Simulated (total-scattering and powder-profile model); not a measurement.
# From distances to a structure

The pair distribution function below belongs to a cubic compound of aluminium and phosphorus in the ratio 1 : 1. It was computed for neutrons, with data up to Q = 40 Å⁻¹. What is the structure, and how long is the edge of its cell?

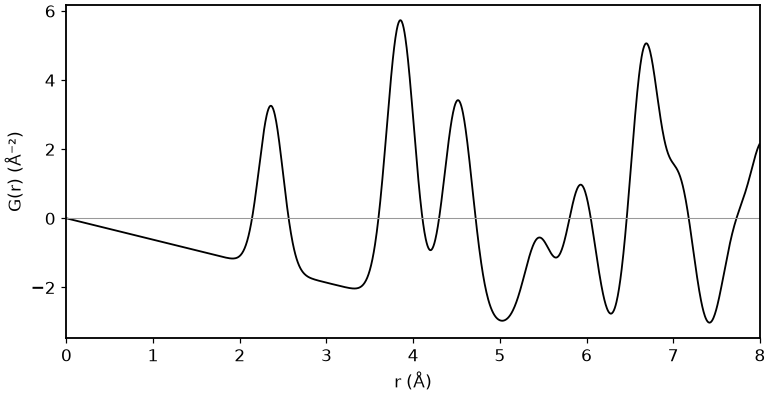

**Solution.** The first three peaks stand at 2.36 Å, 3.85 Å and 4.52 Å, in the ratio 1 : 1.63 : 1.92. For a compound AB the common cubic types give 1 : √2 : √3 (rock salt), 1 : 1.63 : 1.91 (zinc blende) and 1 : 1.15 : 1.63 (caesium chloride), so this is zinc blende. The edge is a = 4r₁/√3 = 5.45 Å; the structure of AlP used for the curve has 5.451 Å.
